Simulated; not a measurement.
# Rh: how the functional changes the phonons

Rhodium (Rh) in the cubic space group Fm3̄m. Each set was computed at the lattice constants that its functional gives at zero pressure. All runs share their settings: phonons by linear response on a 4 × 4 × 4 mesh of wavevectors (a plane-wave cutoff of 420 eV and 24 × 24 × 24 k-points).

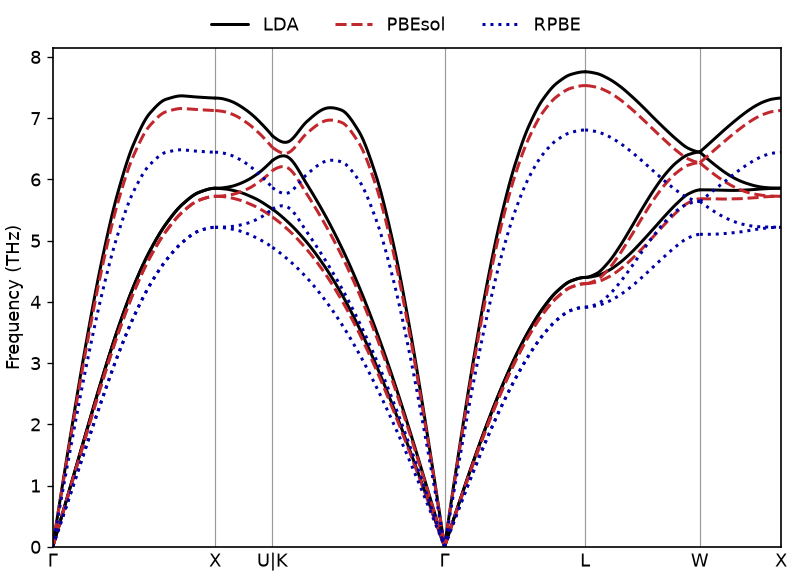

| functional | lattice constants | highest frequency on the path |
| --- | --- | --- |
| LDA | a = 3.753 Å | 7.76 THz |
| PBEsol | a = 3.779 Å | 7.53 THz |
| RPBE | a = 3.853 Å | 6.81 THz |

LDA has the smallest cell and the highest top frequency, RPBE the largest cell and the lowest: 8.2 % more volume goes with a top frequency 12.3 % lower. At X the lowest branch lies at 5.85 THz (LDA), 5.72 THz (PBEsol) and 5.22 THz (RPBE).

Wall times of the underlying runs (DFPT phonons, Rh, 1 atom, k-mesh 24×24×24, cutoff 420 eV, q-mesh 4×4×4), on shared hosts:

| level | hardware | wall time |
| --- | --- | --- |
| LDA | 4 threads of Intel Xeon Platinum 8488C (Sapphire Rapids) | 4.2 min |
| PBEsol | 4 threads of Arm Neoverse V2 | 4.5 min |
| RPBE | 4 threads of Arm Neoverse V2 | 4.8 min |
